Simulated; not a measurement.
## RbS3Br (model structure): convergence and level of theory in optics

Aim: to see which settings the spectrum of RbS3Br (model structure) depends on, and what each costs. The cell was made here by substitution or stacking, whether or not such a phase is known. It was built so: All Cl replaced by Br and O replaced by S in the R3m structure of RbClO3.

Program: an electronic-structure code. Level of theory: DFT, PBE, plane-wave PAW, default files, scalar-relativistic, independent-particle optical response without local fields. Results are calculated unless marked as measured.

## Step 1: The starting structure

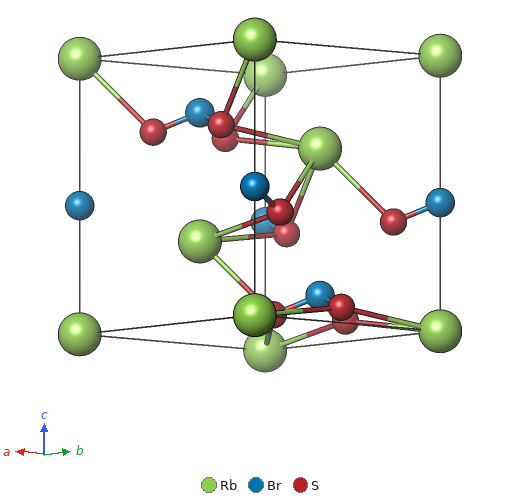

Start, viewed from a free direction; rubidium green, bromine blue, sulfur red. This picture shows the conventional cell, with its axes. Bonds to atoms that aren't drawn are left out. Some periodic images of atoms are drawn too.

Structure file:

```cif
data_structure
_symmetry_space_group_name_H-M 'R3m:H'
_symmetry_Int_Tables_number 160
_cell_length_a 7.5154
_cell_length_b 7.5154
_cell_length_c 10.0827
_cell_angle_alpha 90.000
_cell_angle_beta 90.000
_cell_angle_gamma 120.000
_cell_volume 493.19
loop_
_atom_site_label
_atom_site_type_symbol
_atom_site_symmetry_multiplicity
_atom_site_Wyckoff_symbol
_atom_site_fract_x
_atom_site_fract_y
_atom_site_fract_z
_atom_site_occupancy
Rb1 Rb 3 a 0.00000 0.00000 0.00000 1
Br1 Br 3 a 0.33333 0.66667 0.13347 1
S1 S 9 b 0.07413 0.53707 0.06477 1
```

## Step 2: Relaxation

The structure was built or cut out here, so it is relaxed before any spectrum is computed.

This step: DFT, PBE, plane-wave PAW, default files, scalar-relativistic, relaxation.

input.yaml

```yaml
crystal:
  lattice:
    - [3.75770962, 2.16951466, 3.36088429]
    - [-3.75770962, 2.16951466, 3.36088429]
    - [0.0, -4.33902932, 3.36088429]
  atoms:
    - { symbol: Rb, position: [0.0, 0.0, 0.0] }
    - { symbol: Br, position: [0.4668, 0.4668, 0.4668] }
    - { symbol: S, position: [0.1389, 0.5277, 0.5277] }
    - { symbol: S, position: [0.5277, 0.5277, 0.1389] }
    - { symbol: S, position: [0.5277, 0.1389, 0.5277] }
kpoints:
  mp_grid: { grid: [4, 4, 4] }
scf:
  occupations: { method: fermi_dirac, width: 0.05 }
hamiltonian:
  xc: pbe
  pseudopotentials: { kind: paw }
output:
  forces: true
  stress: true
relax:
  f_tol: 0.02
  max_steps: 50
  cell: {}
```

Command:

```console
> dft run input.yaml --threads 2 --pin off --max-ram 5120MiB --backend cpu --events-out ev --progress --plain --runs-dir out
```

Numbers of over 12 decimals in the logs are rounded to 6 here.

Log:

```text
Engine: dft, x86_64-unknown-linux-gnu
Pseudopotentials: kind: paw
Pseudopotential: Rb, paw, valence charge 9, recommended cutoff 420 eV (normal), Rb.paw
Pseudopotential: Br, paw, valence charge 7, recommended cutoff 420 eV (normal), Br.paw
Pseudopotential: S, paw, valence charge 6, recommended cutoff 420 eV (normal), S.paw
Functional definition: PBE
  parameter kappa = 0.804
[...]
cell:  # Å, volume = 175.7779 Å³
    - [3.787218, 2.186551, 3.537797]
    - [-3.787218, 2.186551, 3.537797]
    - [1.5047579352756474e-17, -4.373103, 3.537797]
  atoms:
    - { symbol: Rb, position: [0.051517, 0.051517, 0.051517] }
    - { symbol: Br, position: [0.367106, 0.367106, 0.367106] }
    - { symbol: S, position: [-0.065168, 0.653823, 0.653823] }
    - { symbol: S, position: [0.653823, 0.653823, -0.065168] }
    - { symbol: S, position: [0.653823, -0.065168, 0.653823] }
[key lines of the parts left out:]
SCF converged after 5 iterations
Free energy (F): -8758.248525 eV
Fermi energy:    2.639530 eV
P = ⅓ Tr σ = 0.0031 GPa (0.031 kbar)
```

The job ended after 18 s (2 threads of AMD EPYC 9R45, shared host; peak memory 0.45 GiB).

Relaxation path (22 of 25):

| step | energy less that of the first step (eV) | largest force component (eV/Å) | pressure (GPa) | volume (Å³) |
| --- | --- | --- | --- | --- |
| 1 | 0.0000 | 13.0441 | 22.22 | 164.40 |
| 2 | -4.8664 | 2.1837 | 3.80 | 168.93 |
| 3 | -5.1916 | 1.6585 | 1.61 | 171.96 |
| 4 | -5.3410 | 0.8487 | 0.56 | 170.19 |
| 6 | -5.5360 | 0.3241 | 1.16 | 148.71 |
| 7 | -5.5901 | 0.2746 | 1.12 | 149.40 |
| 8 | -5.6573 | 0.3804 | 0.63 | 154.90 |
| 9 | -5.9296 | 1.5821 | 2.33 | 154.17 |
| 10 | -6.7003 | 1.6524 | 5.12 | 152.43 |
| 11 | -7.1067 | 1.9914 | 7.24 | 161.13 |
| 12 | -7.6964 | 0.9233 | 0.54 | 181.97 |
| 14 | -7.9184 | 0.1847 | -0.05 | 192.17 |
| 15 | -7.9868 | 0.1554 | -0.11 | 189.82 |
| 16 | -8.0418 | 0.1345 | -0.15 | 189.16 |
| 17 | -8.1015 | 0.1615 | -0.33 | 186.53 |
| 18 | -8.1604 | 0.1138 | -0.28 | 182.70 |
| 19 | -8.1079 | 0.5964 | 0.54 | 176.58 |
| 20 | -8.1754 | 0.0589 | -0.04 | 178.47 |
| 22 | -8.1893 | 0.0317 | 0.13 | 174.34 |
| 23 | -8.1899 | 0.0132 | 0.05 | 175.26 |
| 24 | -8.1900 | 0.0010 | 0.00 | 175.78 |
| 25* | -8.1904 | 0.0014 | 0.00 | 175.78 |

Relaxation steps marked * repeat the geometry before them on a plane-wave basis chosen anew for their cell, so energy and pressure can jump there. Other such steps can lie between the rows shown. Relaxation step 19 was tried and not accepted.

Forces are held to the 6 operations that the run works with; a distortion that breaks them can't arise in this run.

| conventional cell, symmetrised | before | after | change |
| --- | --- | --- | --- |
| a (Å) | 7.515 | 7.574 | +0.8 % |
| b (Å) | 7.515 | 7.574 | +0.8 % |
| c (Å) | 10.083 | 10.613 | +5.3 % |
| volume (Å³/atom) | 32.88 | 35.16 | +6.9 % |

The atoms that moved most (Å, as changes of fractional coordinates times the final cell):

| atom | dx | dy | dz | length |
| --- | --- | --- | --- | --- |
| S3 | -1.251 | -0.722 | 0.170 | 1.454 |
| S5 | 1.251 | -0.722 | 0.170 | 1.454 |
| S4 | 0.000 | 1.444 | 0.170 | 1.454 |
| Br2 | 0.000 | 0.000 | -1.058 | 1.058 |
| Rb1 | 0.000 | 0.000 | 0.547 | 0.547 |

The relaxation ends with a largest force component of 0.0014 eV/Å and a pressure of 0.00 GPa.

## Step 3: Spectrum

The spectrum is a sum over vertical transitions between filled and empty bands at the fixed density, so many empty bands are needed.

This step: DFT, PBE, plane-wave PAW, default files, scalar-relativistic, independent-particle optical response without local fields.

input.yaml

```yaml
crystal:
  lattice:
    - [3.7872181597, 2.186551424, 3.5377967578]
    - [-3.7872181597, 2.186551424, 3.5377967578]
    - [0.0, -4.373102848, 3.5377967578]
  atoms:
    - { symbol: Rb, position: [0.0515166263, 0.0515166263, 0.0515166263] }
    - { symbol: Br, position: [0.3671060208, 0.3671060208, 0.3671060208] }
    - { symbol: S, position: [-0.0651683147, 0.6538228338, 0.6538228338] }
    - { symbol: S, position: [0.6538228338, 0.6538228338, -0.0651683147] }
    - { symbol: S, position: [0.6538228338, -0.0651683147, 0.6538228338] }
kpoints:
  mp_grid: { grid: [4, 4, 4] }
scf:
  occupations: { method: fixed }
hamiltonian:
  xc: pbe
  pseudopotentials: { kind: paw }
output:
  optics:
    e_range: [0, 30]
    de: 0.05
    sigma: 0.1
    nscf_kmesh: { grid: [6, 6, 6] }
    bands: auto
```

Log:

```text
[...]
Crystal: 5 atoms, lattice volume = 175.778 Å³
Basis set: ecut = 420 eV, 3431 PW (Γ)
Bands: 22, of which v1, the nominal top of the filled ones, is band 17 counted from 1 (16 counted from 0)
[...]
k-points: 13 of 64 (time reversal used)
[...]
SCF 1 converged in 10 iterations: F = -8758.248836 eV  dr2 = 1.02e-12
[...]
SCF converged after 10 iterations
Free energy (F): -8758.248836 eV
[...]
Fermi energy:    1.871554 eV
[...]
(head of the table of spectra)
# eps_inf(xx yy zz) = 5.523009 5.523009 2.972545
# eps_inf_bands = all
# eps_inf_summed_bands(xx yy zz) = 5.516134 5.516134 2.963807
# eps_inf_completed(xx yy zz) = 5.523009 5.523009 2.972545
# k_sum = mesh_cells
# eps2_relative_error = 0.0009
# eps_inf_relative_error = 0.0037
# f_sum_n_eff(xx yy zz) = 29.913954 29.913954 29.402499 of n_electrons = 34.000000
# f_sum_n_eff_momentum_only(xx yy zz) = 36.173618 36.173618 35.580788
# n_bands = 89
# n_bands_set_by = photon_energy
# valid_up_to_ev = 27.944629
# evaluated_top_ev = 55.750000
# all_electron_strengths = true
# band_completion = completed
# lanczos_steps = 8
# wanted_up_to_ev = 22.650000
# change_inside_cells = 0.0001 (estimated)
```

Elapsed: 29 s, on 2 threads; peak memory 1.3 GiB; 58 s of CPU time.

Read-outs, printed or worked out from the files:

- electronic dielectric constant ε∞, mean over x, y and z (by symmetry where fewer were run): 4.673
- absorption onset, first axis (α over 10⁴ cm⁻¹, or the direct gap if that lies higher): 1.693 eV
- main peak of Im epsilon, first axis: 5.602 eV
- centre of weight of the strongest loss peak in the window: 20.19 eV
- photocurrent from vertical transitions in a film 500 nm thick on a perfect mirror (two passes), AM1.5G, no front reflection, all carriers collected: 22.16 mA/cm²
- least direct gap on the mesh: 1.636 eV
- bands summed: 89
- spectra valid up to: 27.94 eV
- program's estimate of the k-sum error in Im epsilon: 0.09 %
- electrons in the f-sum: 29.91

The Im ε has structure finer than the step of the table below, so its rows give means over 2 eV, whole bins alone (the curve runs from 0 to 25.3 eV). Peaks (eV: height): E ∥ x or y 3.4: 11.5, 5.6: 14.7, 6.6: 6.57, 7.8: 8.79, 8.3: 5.81, 9.3: 3.57; E ∥ z 3.5: 0.927, 7.0: 6.76, 7.6: 4.4, 9.2: 3.18, 10.6: 3.56, 18.4: 1.51.

Im ε against photon energy; means over each step:

| photon energy (eV) | E ∥ x or y | E ∥ z |
| --- | --- | --- |
| 2 | 1.45 | 0.109 |
| 4 | 4.37 | 0.343 |
| 6 | 4.32 | 1.71 |
| 8 | 3.64 | 2.88 |
| 10 | 2.23 | 2.77 |
| 12 | 1.24 | 2.19 |
| 14 | 0.774 | 1.66 |
| 16 | 0.933 | 1.07 |
| 18 | 1.05 | 1.05 |
| 20 | 0.426 | 0.583 |
| 22 | 0.271 | 0.297 |
| 24 | 0.205 | 0.180 |

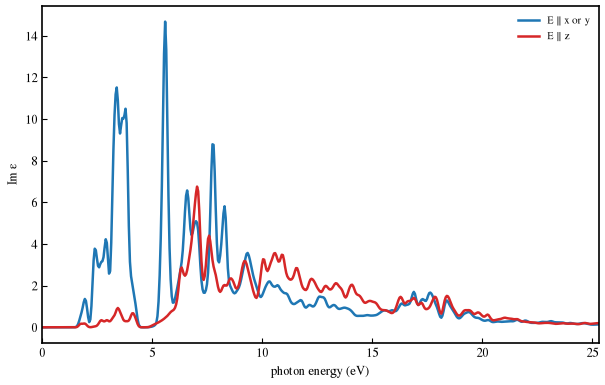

Im ε, plotted against photon energy.

## Step 4: Volume, -4 %

How does the response follow a deformation of the cell?

Changes to input.yaml since step 3:

```diff
@@ -2,5 +2,5 @@
   lattice:
-    - [3.7872181597, 2.186551424, 3.5377967578]
-    - [-3.7872181597, 2.186551424, 3.5377967578]
-    - [0.0, -4.373102848, 3.5377967578]
+    - [3.7360332614, 2.1569998092, 3.4899828322]
+    - [-3.7360332614, 2.1569998092, 3.4899828322]
+    - [0.0, -4.3139996184, 3.4899828322]
   atoms:
```

Log:

```text
[...]
Crystal: 5 atoms, lattice volume = 168.747 Å³
Basis set: ecut = 420 eV, 3317 PW (Γ)
Bands: 22, of which v1, the nominal top of the filled ones, is band 17 counted from 1 (16 counted from 0)
[...]
k-points: 13 of 64 (time reversal used)
[...]
SCF 1 converged in 10 iterations: F = -8758.224816 eV  dr2 = 1.09e-12
[...]
SCF converged after 10 iterations
Free energy (F): -8758.224816 eV
[...]
Fermi energy:    2.212849 eV
[...]
(head of the table of spectra)
# eps_inf(xx yy zz) = 5.552771 5.552771 3.045357
# eps_inf_bands = all
# eps_inf_summed_bands(xx yy zz) = 5.545923 5.545923 3.036626
# eps_inf_completed(xx yy zz) = 5.552771 5.552771 3.045357
# k_sum = mesh_cells
# eps2_relative_error = 0.0010
# eps_inf_relative_error = 0.0037
# f_sum_n_eff(xx yy zz) = 29.965981 29.965981 29.447142 of n_electrons = 34.000000
# f_sum_n_eff_momentum_only(xx yy zz) = 36.252906 36.252906 35.659327
# n_bands = 89
# n_bands_set_by = photon_energy
# valid_up_to_ev = 28.530353
# evaluated_top_ev = 56.350000
# all_electron_strengths = true
# band_completion = completed
# lanczos_steps = 7
# wanted_up_to_ev = 22.900000
# change_inside_cells = 0.0002 (estimated)
```

Wall time 29 s (2 threads); peak memory 1.3 GiB.

Numbers from this step:

* electronic dielectric constant ε∞, mean over x, y and z (by symmetry where fewer were run): 4.717
* absorption onset, first axis (α over 10⁴ cm⁻¹, or the direct gap if that lies higher): 1.770 eV
* main peak of Im epsilon, first axis: 5.792 eV
* centre of weight of the strongest loss peak in the window: 20.47 eV
* photocurrent from vertical transitions in a film 500 nm thick on a perfect mirror (two passes), AM1.5G, no front reflection, all carriers collected: 19.91 mA/cm²
* least direct gap on the mesh: 1.706 eV
* spectra valid up to: 28.53 eV
* program's estimate of the k-sum error in Im epsilon: 0.1 %
* electrons in the f-sum: 29.97

The atoms keep their fractional positions in the strained cell; they aren't relaxed.

The runs together, line E ∥ x or y. Table of Im ε, E ∥ x or y by photon energy; read off at these points:

| photon energy (eV) | base run | volume, -4 % |
| --- | --- | --- |
| 1.0 | 0 | 0 |
| 2.0 | 1.27 | 1.25 |
| 3.0 | 3.29 | 4.20 |
| 3.4 | 11.5 | 8.03 |
| 3.6 | 9.70 | 11.6 |
| 3.8 | 10.5 | 9.76 |
| 4.0 | 3.15 | 9.74 |
| 5.0 | 0.0337 | 0.0185 |
| 5.6 | 14.7 | 5.89 |
| 5.8 | 3.81 | 14.1 |
| 6.0 | 1.20 | 4.28 |
| 6.6 | 6.57 | 4.40 |
| 7.0 | 5.09 | 4.42 |
| 7.8 | 8.76 | 3.23 |
| 8.0 | 3.22 | 8.10 |
| 9.0 | 2.06 | 1.92 |
| 10.0 | 1.51 | 1.57 |
| 11.0 | 1.65 | 1.78 |
| 12.0 | 0.944 | 1.15 |
| 13.0 | 1.01 | 1.27 |
| 14.0 | 0.842 | 0.887 |
| 15.0 | 0.561 | 0.593 |
| 16.0 | 0.789 | 0.818 |
| 17.0 | 1.38 | 1.30 |
| 18.0 | 0.816 | 0.987 |
| 19.0 | 0.445 | 0.503 |
| 20.0 | 0.355 | 0.406 |
| 21.0 | 0.273 | 0.254 |
| 22.0 | 0.320 | 0.302 |
| 23.0 | 0.262 | 0.255 |
| 24.0 | 0.207 | 0.187 |
| 25.0 | 0.127 | - |

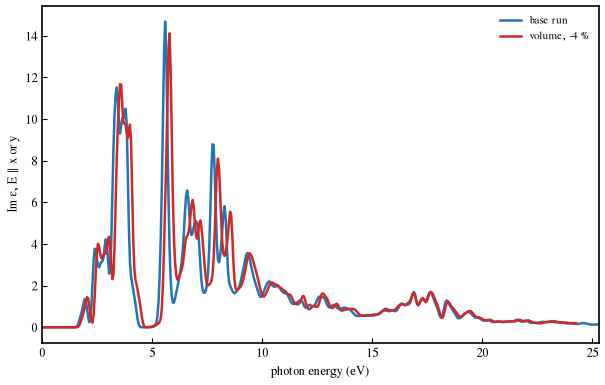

Im ε, E ∥ x or y against photon energy.

ε∞ goes from 4.67 to 4.72, the least direct gap goes from 1.64 to 1.71 eV, the onset goes from 1.69 to 1.77 eV and the main peak goes from 5.60 to 5.79 eV, at about the same cost.

## Step 5: Norm-conserving files

Norm-conserving potentials need a higher cutoff and treat the core region otherwise than PAW, so they check the potentials.

This step: DFT, PBE, plane waves, norm-conserving files, scalar-relativistic, independent-particle optical response without local fields.

input.yaml, the sections that differ from step 4:

```yaml
crystal:
  lattice:
    - [3.7872181597, 2.186551424, 3.5377967578]
    - [-3.7872181597, 2.186551424, 3.5377967578]
    - [0.0, -4.373102848, 3.5377967578]
  atoms:
    - { symbol: Rb, position: [0.0515166263, 0.0515166263, 0.0515166263] }
    - { symbol: Br, position: [0.3671060208, 0.3671060208, 0.3671060208] }
    - { symbol: S, position: [-0.0651683147, 0.6538228338, 0.6538228338] }
    - { symbol: S, position: [0.6538228338, 0.6538228338, -0.0651683147] }
    - { symbol: S, position: [0.6538228338, -0.0651683147, 0.6538228338] }
hamiltonian:
  xc: pbe
  pseudopotentials: { kind: nc }
# kpoints, scf, output: as in step 4
```

Log:

```text
[...]
Crystal: 5 atoms, lattice volume = 175.778 Å³
Basis set: ecut = 770 eV, 8543 PW (Γ)
Bands: 22, of which v1, the nominal top of the filled ones, is band 17 counted from 1 (16 counted from 0)
[...]
k-points: 13 of 64 (time reversal used)
[...]
SCF 1 converged in 9 iterations: F = -2167.310813 eV  dr2 = 1.34e-8
[...]
SCF converged after 9 iterations
Free energy (F): -2167.310813 eV
[...]
Fermi energy:    1.913436 eV
[...]
(head of the table of spectra)
# eps_inf(xx yy zz) = 5.538047 5.538047 2.986411
# eps_inf_bands = all
# eps_inf_summed_bands(xx yy zz) = 5.532117 5.532117 2.978838
# eps_inf_completed(xx yy zz) = 5.538047 5.538047 2.986411
# k_sum = mesh_cells
# eps2_relative_error = 0.0010
# eps_inf_relative_error = 0.0037
# f_sum_n_eff(xx yy zz) = 30.231960 30.231960 29.747369 of n_electrons = 34.000000
# f_sum_n_eff_momentum_only(xx yy zz) = 34.055919 34.055919 33.712888
# n_bands = 89
# n_bands_set_by = photon_energy
# valid_up_to_ev = 27.925807
# evaluated_top_ev = 55.750000
# band_completion = completed
# lanczos_steps = 10
# wanted_up_to_ev = 22.700000
# change_inside_cells = 0.0001 (estimated)
```

It took 53 s on 2 threads; peak memory 1.8 GiB.

Read-outs, printed or worked out from the files:

```
electronic dielectric constant ε∞, mean over x, y and z (by symmetry where fewer were run)                                                          : 4.688
absorption onset, first axis (α over 10⁴ cm⁻¹, or the direct gap if that lies higher)                                                               : 1.678 eV
main peak of Im epsilon, first axis                                                                                                                 : 5.604 eV
centre of weight of the strongest loss peak in the window                                                                                           : 20.25 eV
photocurrent from vertical transitions in a film 500 nm thick on a perfect mirror (two passes), AM1.5G, no front reflection, all carriers collected : 22.43 mA/cm²
least direct gap on the mesh                                                                                                                        : 1.619 eV
spectra valid up to                                                                                                                                 : 27.93 eV
electrons in the f-sum                                                                                                                              : 30.23
```

The runs together, line E ∥ x or y. The Im ε, E ∥ x or y by photon energy; read off at these points:

| photon energy (eV) | base run | norm-conserving files |
| --- | --- | --- |
| 1.0 | 0 | 0 |
| 2.0 | 1.27 | 1.17 |
| 3.0 | 3.29 | 3.03 |
| 3.4 | 11.5 | 11.5 |
| 3.8 | 10.5 | 10.5 |
| 4.0 | 3.15 | 3.10 |
| 5.0 | 0.0337 | 0.0367 |
| 5.6 | 14.7 | 14.8 |
| 6.0 | 1.20 | 1.23 |
| 6.6 | 6.57 | 6.50 |
| 7.0 | 5.09 | 5.09 |
| 7.8 | 8.76 | 8.89 |
| 8.0 | 3.22 | 3.33 |
| 9.0 | 2.06 | 2.08 |
| 10.0 | 1.51 | 1.53 |
| 11.0 | 1.65 | 1.68 |
| 12.0 | 0.944 | 0.938 |
| 13.0 | 1.01 | 1.01 |
| 14.0 | 0.842 | 0.852 |
| 15.0 | 0.561 | 0.571 |
| 16.0 | 0.789 | 0.798 |
| 17.0 | 1.38 | 1.40 |
| 18.0 | 0.816 | 0.828 |
| 19.0 | 0.445 | 0.456 |
| 20.0 | 0.355 | 0.364 |
| 21.0 | 0.273 | 0.279 |
| 22.0 | 0.320 | 0.329 |
| 23.0 | 0.262 | 0.271 |
| 24.0 | 0.207 | 0.213 |
| 25.0 | 0.127 | - |

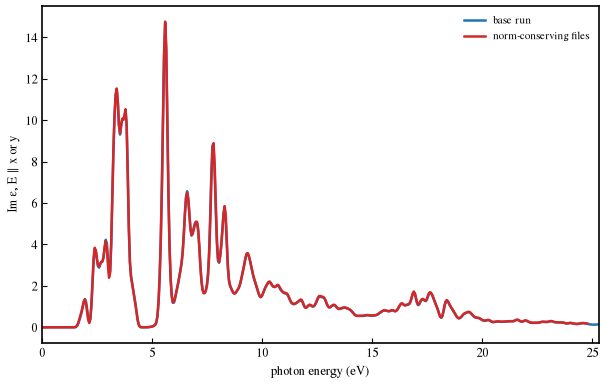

Im ε, E ∥ x or y against photon energy.

ε∞ goes from 4.67 to 4.69, the least direct gap goes from 1.64 to 1.62 eV, the onset goes from 1.69 to 1.68 eV and the main peak stays at 5.60 eV, at 1.8 times the base run's time.

## Step 6: A changed input

In this try the input is made faulty on purpose, to show what that does.

This step: DFT, PBE, plane-wave PAW, default files, scalar-relativistic, independent-particle optical response without local fields.

Changes to input.yaml since step 5:

```diff
@@ -15,5 +15,6 @@
   occupations: { method: fixed }
+  max_iter: 60
 hamiltonian:
   xc: pbe
-  pseudopotentials: { kind: nc }
+  pseudopotentials: { kind: paw }
 output:
@@ -25 +26,2 @@
     bands: auto
+    wmax: true
```

Log:

```text
Error: YAML parse error: error: line 27 column 5: unknown field `wmax`, expected one of e_range, de, sigma, scheme, scissors, drude_damping, nscf_kmesh, kdotp_interpolation, bands, direct_gap_floor, off_mesh_gap_check, smearing_carriers
  --> <input>:27:5
   |
25 |     nscf_kmesh: { grid: [6, 6, 6] }
26 |     bands: auto
27 |     wmax: true
   |     ^ unknown field `wmax`, expected one of e_range, de, sigma, scheme, scissors, drude_damping, nscf_kmesh, kdotp_interpolation, bands, direct_gap_floor, off_mesh_gap_check, smearing_carriers
```

Elapsed: 0.02 s, on 2 threads; peak memory 0.03 GiB.

The run ended with an error.

The program's message: “Error: YAML parse error: error: line 27 column 5: unknown field `wmax`, expected one of e_range, de, sigma, scheme, scissors, drude_damping, nscf_kmesh, kdotp_interpolation, bands, direct_gap_floor, o …”

The change that led to it: output.optics.wmax = true.

The cure is to go back to the base run's input.

(Continued in part 2 of 2.)

[Logs are printed without paths, hosts, clocks, repeated set-up lines and the standing remarks that a program may print on its own settings, such as how far it seeks lower states.]

[Hosts, paths, dates, database ids (printed as entryN), source tags and the programs' standing remarks are cut or masked in the printed files.]
